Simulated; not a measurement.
# Lattice vibrations of Rb along high-symmetry lines

Rb, cubic, space group Im3̄m (No. 229), with a = 5.568 Å. Frequencies computed with PBEsol by density-functional perturbation theory on 4 × 4 × 4 wavevectors (a plane-wave cutoff of 420 eV and 16 × 16 × 16 k-points), at the computed lattice constants. The density of states is smoothed a little.

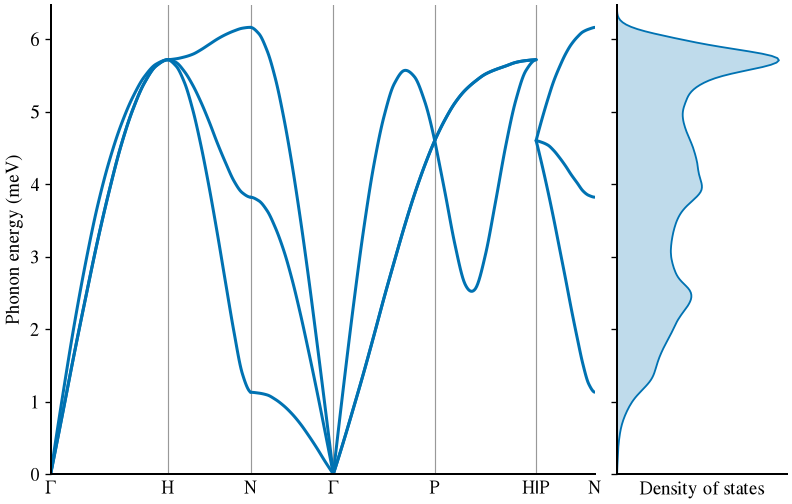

There is one atom in the primitive cell, so all three branches are acoustic. On the lines shown the spectrum ends at 6.2 meV, at N. The slopes of the acoustic branches next to Γ give speeds of sound towards H of 1.1 km/s for the two transverse waves and 1.4 km/s for the longitudinal one. With these modes the heat capacity at 300 K is 100 % of the Dulong–Petit value. The zero-point energy comes to 5.9 meV per atom.

The run (DFPT phonons, PBEsol, Rb, 1 atom, k-mesh 16×16×16, cutoff 420 eV, q-mesh 4×4×4) took 2.3 min on 4 threads of Intel Xeon Platinum 8559C (Emerald Rapids), shared host.
